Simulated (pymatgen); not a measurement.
# GaFe₃ seen with X-rays and with neutrons

GaFe₃ in the cubic space group Pm3̄m, with a = 3.701 Å. Both patterns were computed from this one structure by kinematic theory, for Ag Kα radiation (0.5609 Å) and neutrons of 1 Å (nuclear scattering alone). The axis Q = 4π sin θ/λ doesn’t depend on the wavelength, so lines of the same planes stand at the same place.

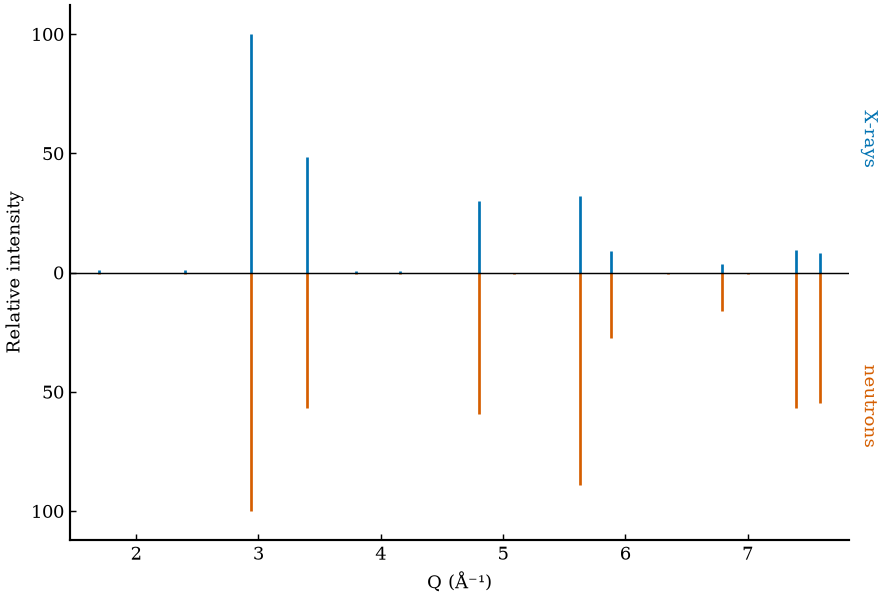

(111), at d = 2.137 Å, is the strongest line with both in the range shown. (311) goes from 32 % with X-rays to 89 % with neutrons. X-rays scatter from electrons, so Ga with 31 of them outweighs Fe with 26, and the atoms' scattering falls off towards high Q. Neutrons scatter from nuclei, without such a fall-off, and with scattering lengths that have nothing to do with the number of electrons: 7.3 fm for Ga and 9.4 fm for Fe. The X-ray pattern was computed with B factors of 0.3 to 0.4 Å², the neutron pattern with the atoms at rest. Both patterns are scaled to their strongest line in the range shown; lines under about 0.5 % are missing.

What the underlying runs cost (pymatgen, GaFe3), all on 1 thread of Arm Neoverse V2, shared host:

| run | wall time |
| --- | --- |
| X-ray powder pattern | 1.5 s |
| neutron powder pattern | 1.3 s |
